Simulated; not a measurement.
## C2H4SSi: single-point calculation

The run: single-point calculation of C2H4SSi. Method and program: RKS B3LYP-D4/def2-TZVPP.

The geometry comes from this level: PBE0-D4/def2-TZVP.

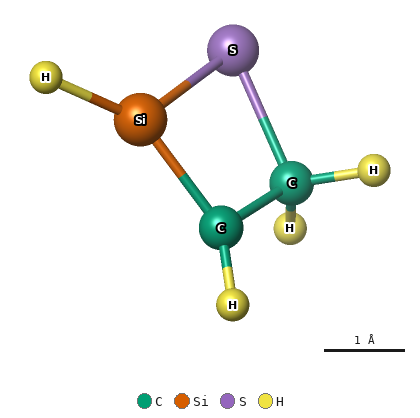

Fig. 1: The structure as given in the input (ball-and-stick view, seen at a tilt).

### The input
```yaml
crystal:
  periodic: [false, false, false]
  atoms:
    - {symbol: C, position_ang: [0.031807, 0.660163, 0.522900]}
    - {symbol: Si, position_ang: [-0.805950, 0.742205, -0.955176]}
    - {symbol: C, position_ang: [0.437557, -0.786483, 0.351509]}
    - {symbol: S, position_ang: [-0.298460, -1.263638, -1.293306]}
    - {symbol: H, position_ang: [-1.589365, 1.673131, -1.798689]}
    - {symbol: H, position_ang: [0.297160, 1.255406, 1.382701]}
    - {symbol: H, position_ang: [1.517653, -0.945488, 0.281840]}
    - {symbol: H, position_ang: [0.019117, -1.462989, 1.102502]}
basis:
  gaussian: {orbitals: def2-TZVPP}
hamiltonian: {xc: {name: B3LYP}, dispersion: d4}
```

Launched with:
```bash
dft run in.yaml --threads 2 --pin off --events-out ev --progress --plain --max-ram 4352MiB
```

### Output
```
Functional definition: B3LYP
  name "B3LYP"
  cite "Stephens, Devlin, Chabalowski & Frisch, J. Phys. Chem. 98, 11623 (1994) doi:10.1021/j100096a001"
  cite "Becke, Phys. Rev. A 38, 3098 (1988) doi:10.1103/PhysRevA.38.3098"
  cite "Lee, Yang & Parr, Phys. Rev. B 37, 785 (1988) doi:10.1103/PhysRevB.37.785"
  cite "Vosko, Wilk & Nusair, Can. J. Phys. 58, 1200 (1980) doi:10.1139/p80-159"
  parameter a0 = 0.2
  parameter ax = 0.72
  parameter ac = 0.81
  exchange = (1 - a0 - ax)*slater_x + ax*b88_x + a0*exact_x
  correlation = (1 - ac)*vwn_rpa_c + ac*lyp_c
1183 factors; their error is unknown
mean field evaluation 1: about -20839.2927 eV, gradient 7.4e1 eV
mean field evaluation 2: about -20773.4467 eV, gradient 1.6e2 eV
mean field evaluation 4: about -20852.8138 eV, gradient 9.1e0 eV
mean field evaluation 8: about -20853.0551 eV, gradient 2.2e-1 eV
mean field evaluation 16: about -20853.0646 eV, gradient 3.0e-4 eV
mean field -20853.06457473 eV, -766.3359884064 hartree, gradient 2.5e-5 eV, S^2 0.000000; 0 other end points of the search recorded, 0 dependent functions left out
reference -20853.06482081 eV, -766.3359974499 hartree; 23, 23 occupied and 179, 179 virtual orbitals, 1183 factors
Total energy: -20853.41661283 eV, -766.3489255681 hartree
```

### Key numbers

- outcome: converged
- total energy: −20853.4166 eV
- mean-field energy: −20853.0648 eV
- dispersion energy: −0.3518 eV
- SCF solution under orbital rotations: stable
- hardware: 2 threads of Arm Neoverse V1, 95 GiB of memory available, shared host
- wall time: 3.9 s (CPU time 7.5 s)
- peak memory: 0.35 GiB
